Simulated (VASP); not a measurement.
**Single-point calculation, with input and output: Co (part 1 of 4)**

Co (defect cell, 53 atoms in the cell), computed with Kohn-Sham DFT of a periodic cell, LDA, VASP PAW LDA potentials, recommended, spin-polarised (VASP 6.6.1).

The structure derives from a Materials Project entry. It belongs to a series of runs on one base structure; here: grid = ENCUT=400 dk=0.6 cell=3x3x3 ISMEAR=1 SIGMA=0.1 LREAL=Auto EDIFF=1e-06.

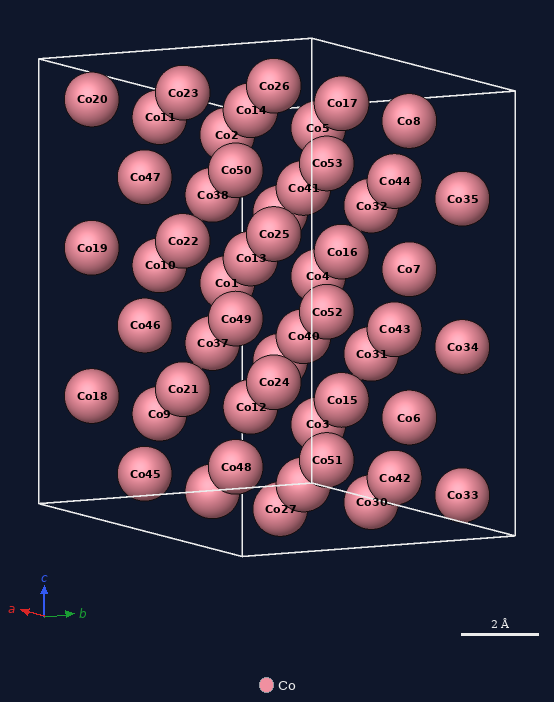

The input geometry (spheres-only view of the cell of the calculation, seen at an oblique angle; atoms are numbered from 1 in the order of the input).

Results in brief:

| quantity | value |
| --- | --- |
| outcome | converged |
| electrons treated | 477 |
| free energy | −428.1210 eV |
| Fermi energy | 9.957 eV |
| gap on the k-point mesh | none (metallic) |
| net moment of the cell | 82.90 μB |
| pressure | −16.64 GPa |
| largest force (length of the vector) | 0.094 eV/Å |
| hardware | 4 threads of Intel Xeon (Granite Rapids), 128 GiB of memory available, shared host |

Notes:

Settings chosen away from the usual ones: grid = ENCUT=400 dk=0.6 cell=3x3x3 ISMEAR=1 SIGMA=0.1 LREAL=Auto EDIFF=1e-06. The settings depart from the standard set-up of this series, which can bear on the numbers.

INCAR:
```
ALGO = Fast ; EDIFF = 1E-6
ENCUT = 400 ; ISIF = 2
ISMEAR = 1 ; ISPIN = 2
KPAR = 2 ; LASPH = True
LCHARG = False ; LMAXMIX = 4
LORBIT = 11 ; LREAL = Auto
LWAVE = False ; MAGMOM = 2 2 2 2 2 2 2 2 2 2 2 2 2 2 2 2 2 2 2 2 2 2 2 2 2 2 2 2 2 2 2 2 2 2 2 2 2 2 2 2 2 2 2 2 2 2 2 2 2 2 2 2 2
NBANDS = 292 ; NCORE = 1
NELM = 120 ; PREC = Accurate
SIGMA = 0.1
```

KPOINTS:
```
k-points
0
Gamma
  2 2 1
```

POSCAR:
```
Co
1.0
    7.4159997096      0.0000000000      0.0000000000
   -3.7079998548      6.4224441429      0.0000000000
    0.0000000000      0.0000000000     12.0634322400
Co
53
Direct
    0.2222222222      0.1111111111      0.5833333333
    0.2222222222      0.1111111111      0.9166666667
    0.2222222222      0.4444444444      0.2500000000
    0.2222222222      0.4444444444      0.5833333333
    0.2222222222      0.4444444444      0.9166666667
    0.2222222222      0.7777777778      0.2500000000
    0.2222222222      0.7777777778      0.5833333333
    0.2222222222      0.7777777778      0.9166666667
    0.5555555556      0.1111111111      0.2500000000
    0.5555555556      0.1111111111      0.5833333333
    0.5555555556      0.1111111111      0.9166666667
    0.5555555556      0.4444444444      0.2500000000
    0.5555555556      0.4444444444      0.5833333333
    0.5555555556      0.4444444444      0.9166666667
    0.5555555556      0.7777777778      0.2500000000
    0.5555555556      0.7777777778      0.5833333333
    0.5555555556      0.7777777778      0.9166666667
    0.8888888889      0.1111111111      0.2500000000
    0.8888888889      0.1111111111      0.5833333333
    0.8888888889      0.1111111111      0.9166666667
    0.8888888889      0.4444444444      0.2500000000
    0.8888888889      0.4444444444      0.5833333333
    0.8888888889      0.4444444444      0.9166666667
    0.8888888889      0.7777777778      0.2500000000
    0.8888888889      0.7777777778      0.5833333333
    0.8888888889      0.7777777778      0.9166666667
    0.1111111111      0.2222222222      0.0833333333
    0.1111111111      0.2222222222      0.4166666667
    0.1111111111      0.2222222222      0.7500000000
    0.1111111111      0.5555555556      0.0833333333
    0.1111111111      0.5555555556      0.4166666667
    0.1111111111      0.5555555556      0.7500000000
    0.1111111111      0.8888888889      0.0833333333
    0.1111111111      0.8888888889      0.4166666667
    0.1111111111      0.8888888889      0.7500000000
    0.4444444444      0.2222222222      0.0833333333
    0.4444444444      0.2222222222      0.4166666667
    0.4444444444      0.2222222222      0.7500000000
    0.4444444444      0.5555555556      0.0833333333
    0.4444444444      0.5555555556      0.4166666667
    0.4444444444      0.5555555556      0.7500000000
    0.4444444444      0.8888888889      0.0833333333
    0.4444444444      0.8888888889      0.4166666667
    0.4444444444      0.8888888889      0.7500000000
    0.7777777778      0.2222222222      0.0833333333
    0.7777777778      0.2222222222      0.4166666667
    0.7777777778      0.2222222222      0.7500000000
    0.7777777778      0.5555555556      0.0833333333
    0.7777777778      0.5555555556      0.4166666667
    0.7777777778      0.5555555556      0.7500000000
    0.7777777778      0.8888888889      0.0833333333
    0.7777777778      0.8888888889      0.4166666667
    0.7777777778      0.8888888889      0.7500000000
```

Command:
```bash
cat potpaw_LDA.64/Co/POTCAR > POTCAR
mpirun -np 4 vasp_std > vasp.out
```

OSZICAR:
```
N       E                     dE             d eps       ncg     rms          rms(c)
DAV:   1     0.381943458111E+04    0.38194E+04   -0.16599E+05  2336   0.187E+03
DAV:   2    -0.233618815311E+01   -0.38218E+04   -0.37122E+04  2336   0.429E+02
DAV:   3    -0.448413704426E+03   -0.44608E+03   -0.36872E+03  2336   0.183E+02
DAV:   4    -0.486935619018E+03   -0.38522E+02   -0.35638E+02  3664   0.435E+01
DAV:   5    -0.489297916500E+03   -0.23623E+01   -0.22551E+01  3400   0.121E+01    0.795E+01
RMM:   6    -0.432634420182E+03    0.56663E+02   -0.72213E+02  2336   0.102E+02    0.542E+01
RMM:   7    -0.580356466626E+03   -0.14772E+03   -0.21762E+02  2390   0.433E+01    0.165E+02
RMM:   8    -0.440243702870E+03    0.14011E+03   -0.99988E+01  2336   0.383E+01    0.595E+01
RMM:   9    -0.441524097435E+03   -0.12804E+01   -0.76123E+01  2363   0.283E+01    0.535E+01
RMM:  10    -0.432444547201E+03    0.90796E+01   -0.23181E+01  2346   0.188E+01    0.354E+01
RMM:  11    -0.430726141671E+03    0.17184E+01   -0.20549E+01  2399   0.144E+01    0.373E+01
RMM:  12    -0.429064534056E+03    0.16616E+01   -0.11586E+01  2367   0.121E+01    0.207E+01
RMM:  13    -0.428574117324E+03    0.49042E+00   -0.51056E+00  2377   0.764E+00    0.157E+01
RMM:  14    -0.428062819782E+03    0.51130E+00   -0.25912E+00  2452   0.466E+00    0.846E+00
RMM:  15    -0.428281883627E+03   -0.21906E+00   -0.20918E+00  2526   0.398E+00    0.940E+00
RMM:  16    -0.428179791491E+03    0.10209E+00   -0.92293E-01  2471   0.296E+00    0.554E+00
RMM:  17    -0.428234994881E+03   -0.55203E-01   -0.63499E-01  2562   0.202E+00    0.562E+00
RMM:  18    -0.428108325597E+03    0.12667E+00   -0.39070E-01  2533   0.180E+00    0.183E+00
RMM:  19    -0.428125177587E+03   -0.16852E-01   -0.16510E-01  2871   0.810E-01    0.163E+00
RMM:  20    -0.428124517472E+03    0.66012E-03   -0.59747E-02  2514   0.686E-01    0.132E+00
RMM:  21    -0.428119484478E+03    0.50330E-02   -0.23898E-02  2695   0.412E-01    0.460E-01
RMM:  22    -0.428122678002E+03   -0.31935E-02   -0.16212E-02  2786   0.279E-01    0.749E-01
RMM:  23    -0.428120609200E+03    0.20688E-02   -0.56291E-03  2495   0.229E-01    0.229E-01
RMM:  24    -0.428121457505E+03   -0.84831E-03   -0.41338E-03  2924   0.128E-01    0.371E-01
RMM:  25    -0.428120872223E+03    0.58528E-03   -0.12317E-03  2469   0.104E-01    0.936E-02
RMM:  26    -0.428120973208E+03   -0.10098E-03   -0.78874E-04  3245   0.437E-02    0.107E-01
RMM:  27    -0.428120996574E+03   -0.23367E-04   -0.19861E-04  2576   0.374E-02    0.107E-01
RMM:  28    -0.428120965163E+03    0.31411E-04   -0.96215E-05  2589   0.290E-02    0.496E-02
RMM:  29    -0.428120969722E+03   -0.45586E-05   -0.77278E-05  2924   0.172E-02    0.394E-02
RMM:  30    -0.428120966249E+03    0.34722E-05   -0.26780E-05  2491   0.147E-02    0.217E-02
RMM:  31    -0.428120967836E+03   -0.15864E-05   -0.14289E-05  2721   0.738E-03    0.139E-02
RMM:  32    -0.428120968067E+03   -0.23085E-06   -0.39558E-06  1668   0.487E-03
   1 F= -.42812097E+03 E0= -.42812432E+03  d E =0.100455E-01  mag=    82.9033
```

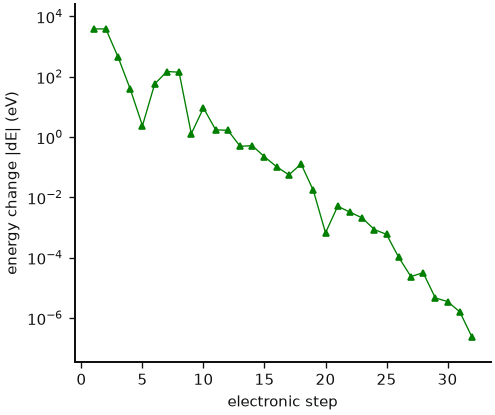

Convergence of the self-consistent field: energy change |dE| against the electronic step. It takes 32 electronic steps. The density is held fixed in the first few steps, and dE rises again when its update begins.

Parts of OUTCAR:
```
EDIFF = 1E-6
   ENCUT = 400
   ISIF = 2
   ISMEAR = 1
   ISPIN = 2
   LASPH = True
   LORBIT = 11
   LREAL = Auto
   NELM = 120
   PREC = Accurate

 Found      2 irreducible k-points:

 Following reciprocal coordinates:
            Coordinates               Weight
  0.000000  0.000000  0.000000      1.000000
  0.500000  0.000000  0.000000      3.000000
   k-points           NKPTS =      2   k-points in BZ     NKDIM =      2   number of bands    NBANDS=    292
   number of dos      NEDOS =    301   number of ions     NIONS =     53
   total plane-waves  NPLWV = 184320
   dimension x,y,z NGX =    48 NGY =   48 NGZ =   80
   dimension x,y,z NGXF=    96 NGYF=   96 NGZF=  160
   ions per type =              53
   NGX,Y,Z   is equivalent  to a cutoff of  10.76, 10.76, 11.02 a.u.
   NGXF,Y,Z  is equivalent  to a cutoff of  21.52, 21.52, 22.05 a.u.
 SYSTEM =  unknown system
   PREC   = accura    normal or accurate (medium, high low for compatibility)
   ISTART =      0    job   : 0-new  1-cont  2-samecut
   ICHARG =      2    charge: 1-file 2-atom 10-const
   ISPIN  =      2    spin polarized calculation?
   LNONCOLLINEAR =      F non collinear calculations
   LSORBIT =      F    spin-orbit coupling
   LASPH  =      T    aspherical Exc in radial PAW
   ENCUT  =  400.0 eV  29.40 Ry    5.42 a.u.  12.09 12.09 19.67*2*pi/ulx,y,z
   NELM   =    120;   NELMIN=  2; NELMDL= -5     # of ELM steps
   EDIFF  = 0.1E-05   stopping-criterion for ELM
   LREAL  =      T    real-space projection
   EDIFFG = 0.1E-04   stopping-criterion for IOM
   NSW    =      0    number of steps for IOM
   IBRION =     -1    ionic relax: 0-MD 1-quasi-New 2-CG
   NFREE  =      0    steps in history (QN), initial steepest desc. (CG)
   ISIF   =      2    stress and relaxation
   ISYM   =      2    0-nonsym 1-usesym 2-fastsym
   POTIM  = 0.5000    time-step for ionic-motion
   TEBEG  =    0.0;   TEEND  =   0.0 temperature during run
   PSTRESS=    0.0 pullay stress
   NELECT =     477.0000    total number of electrons
   NUPDOWN=      -1.0000    fix difference up-down
   EMIN   =  10.00;   EMAX   =-10.00  energy-range for DOS
   EFERMI =   0.00;   METHOD = LEGACY
   ISMEAR =     1;   SIGMA  =   0.10  broadening in eV -4-tet -1-fermi 0-gaus
   EFERMI_NEDOS =   21; number of points for ismear=-14 and -15
   IALGO  =     68    algorithm
   IMIX   =      4    mixing-type and parameters
     AMIX     =   0.40;   BMIX     =  1.00
     AMIX_MAG =   1.60;   BMIX_MAG =  1.00
  volume/ion in A,a.u.               =      10.84        73.16
  Fermi-wavevector in a.u.,A,eV,Ry     =   1.538629  2.907588 32.210159  2.367380
  Thomas-Fermi vector in A             =   2.644971
   LORBIT       =     11    0 simple, 1 ext, 2 COOP (PROOUT), +10 PAW based schemes
   GGA     = CA    functional components
   LHFCALC =     F    Hartree Fock is set to
   AEXX    =    0.0000 exact exchange contribution
   IVDW    =     0    specifies the selected vdW correction
   LEPSILON=     F    determine dielectric tensor
   LRPA    =     F    only Hartree local field effects (RPA)
 spin polarized calculation
 RMM-DIIS sequential band-by-band and
 Methfessel and Paxton  Order N= 1 SIGMA  =   0.10
  energy-cutoff  :      400.00
  volume of cell :      574.57
 maximum number of plane-waves:     10456
   NGX = 25   NGY = 25   NGZ = 39

 number of electron     477.0000000 magnetization     106.0000000

 number of electron     477.0000260 magnetization      82.9039011

 Free energy of the ion-electron system (eV)
  ---------------------------------------------------
  ext. energy  EPLUGINS =         0.00000000
  ---------------------------------------------------
  free energy    TOTEN  =      -428.12096807 eV

  energy without entropy =     -428.13101359  energy(sigma->0) =     -428.12431657

 E-fermi :   9.9569     XC(G=0): -13.7189     alpha+bet :-17.5797

 val. band max:        9.9463162661   @ k =   0.5000   0.0000   0.0000
 cond. band min:       9.9685743347   @ k =   0.5000   0.0000   0.0000
 fundamental gap:      0.0222580685
 Fermi energy:         9.9568781324

 spin component 1

 k-point     1 :       0.0000    0.0000    0.0000
  band No.  band energies     occupation
      1       0.9655      1.00000
      2       1.9970      1.00000
      3       2.1233      1.00000
      4       4.1115      1.00000
      5       4.1464      1.00000
      6       4.1464      1.00000
      7       4.1805      1.00000
      8       4.1805      1.00000
      9       4.2288      1.00000
     10       4.2591      1.00000
     11       4.3222      1.00000
     12       4.4929      1.00000
     13       4.4991      1.00000
     14       4.4996      1.00000
     15       4.4996      1.00000
     16       4.5582      1.00000
     17       4.5709      1.00000
     18       4.5709      1.00000
     19       4.5759      1.00000
     20       4.5759      1.00000
     21       4.5938      1.00000
     22       4.5938      1.00000
     23       4.7999      1.00000
     24       5.0040      1.00000
     25       5.3617      1.00000
     26       5.3695      1.00000
     27       5.3695      1.00000
     28       5.3701      1.00000
     29       5.3849      1.00000
     30       5.3849      1.00000
     31       5.4403      1.00000
     32       5.4403      1.00000
     33       5.4424      1.00000
     34       5.4424      1.00000
     35       5.4616      1.00000
     36       5.5150      1.00000
     37       5.5359      1.00000
     38       5.5359      1.00000
     39       5.5771      1.00000
     40       5.6421      1.00000
     41       5.6421      1.00000
     42       5.6803      1.00000
     43       5.6803      1.00000
     44       5.7865      1.00000
     45       5.8945      1.00000
     46       5.8945      1.00000
     47       5.8969      1.00000
     48       5.9572      1.00000
     49       5.9615      1.00000
     50       5.9615      1.00000
     51       6.0144      1.00000
     52       6.0144      1.00000
     53       6.0492      1.00000
     54       6.0495      1.00000
     55       6.0495      1.00000
     56       6.0620      1.00000
     57       6.0691      1.00000
     58       6.0691      1.00000
     59       6.0901      1.00000
     60       6.0916      1.00000
     61       6.0916      1.00000
     62       6.0916      1.00000
     63       6.0938      1.00000
     64       6.0938      1.00000
     65       6.0966      1.00000
     66       6.0966      1.00000
     67       6.0975      1.00000
     68       6.0975      1.00000
     69       6.1044      1.00000
     70       6.1093      1.00000
     71       6.1096      1.00000
     72       6.1419      1.00000
     73       6.2091      1.00000
     74       6.2759      1.00000
     75       6.2759      1.00000
     76       6.3150      1.00000
     77       6.3150      1.00000
     78       6.3419      1.00000
     79       6.3419      1.00000
     80       6.4239      1.00000
     81       6.4239      1.00000
     82       6.4865      1.00000
     83       6.4987      1.00000
     84       6.4987      1.00000
     85       6.6121      1.00000
     86       6.6121      1.00000
     87       6.6136      1.00000
     88       6.6145      1.00000
     89       6.6204      1.00000
     90       6.6204      1.00000
     91       6.6506      1.00000
     92       6.7167      1.00000
     93       6.7355      1.00000
     94       6.7355      1.00000
     95       6.7506      1.00000
     96       6.7506      1.00000
     97       6.8802      1.00000
     98       6.9104      1.00000
     99       6.9104      1.00000
    100       6.9475      1.00000
    101       6.9475      1.00000
    102       6.9738      1.00000
    103       7.0768      1.00000
    104       7.0828      1.00000
    105       7.0890      1.00000
    106       7.0960      1.00000
    107       7.0960      1.00000
    108       7.1075      1.00000
    109       7.1602      1.00000
    110       7.1606      1.00000
    111       7.1889      1.00000
    112       7.2149      1.00000
    113       7.2363      1.00000
    114       7.2363      1.00000
    115       7.2602      1.00000
    116       7.2602      1.00000
    117       7.3467      1.00000
    118       7.3467      1.00000
    119       7.3958      1.00000
    120       7.3958      1.00000
    121       7.4080      1.00000
    122       7.4676      1.00000
```
